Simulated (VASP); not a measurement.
# Structure of LaScSi

LaScSi (space group I4/mmm, No. 139), with a = 4.233 Å and c = 15.773 Å. Cell and atoms were relaxed with LDA in VASP.

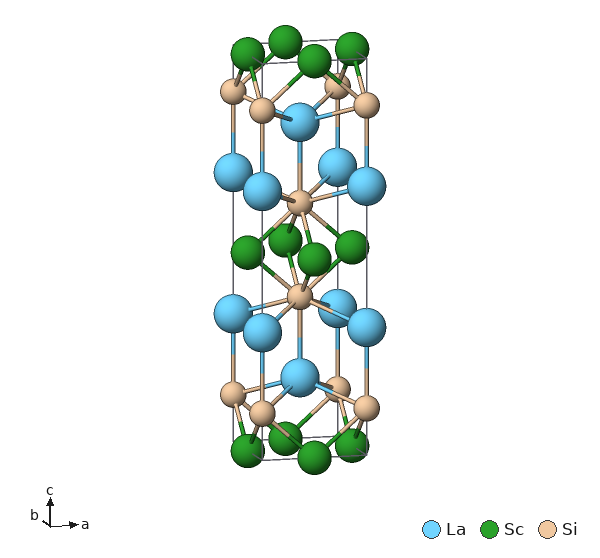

An atom on a face belongs half to this cell, one on an edge a quarter and one at a corner an eighth, since the neighbouring cells share it. That gives:

| element | place | drawn | share of each | atoms |
| --- | --- | --- | --- | --- |
| La | on an edge | 8 | 1/4 | 2 |
| La | inside | 2 | 1 | 2 |
| Sc | on an edge | 8 | 1/4 | 2 |
| Sc | on a face | 4 | 1/2 | 2 |
| Si | on an edge | 8 | 1/4 | 2 |
| Si | inside | 2 | 1 | 2 |

So the cell holds 4 La, 4 Sc and 4 Si, which is four formula units of LaScSi.

Its volume is 282.58 Å³ and the atoms in it weigh 847.79 u, so the density is 847.79 × 1.6605 / 282.58 = 4.98 g/cm³.

Cost of the run (VASP, cell relaxation, LDA, LaScSi, 6 atoms, k-mesh 5×5×5, cutoff 400 eV): 91 s of wall time on 4 MPI ranks of AMD EPYC 9R14 (Zen 4), shared host.
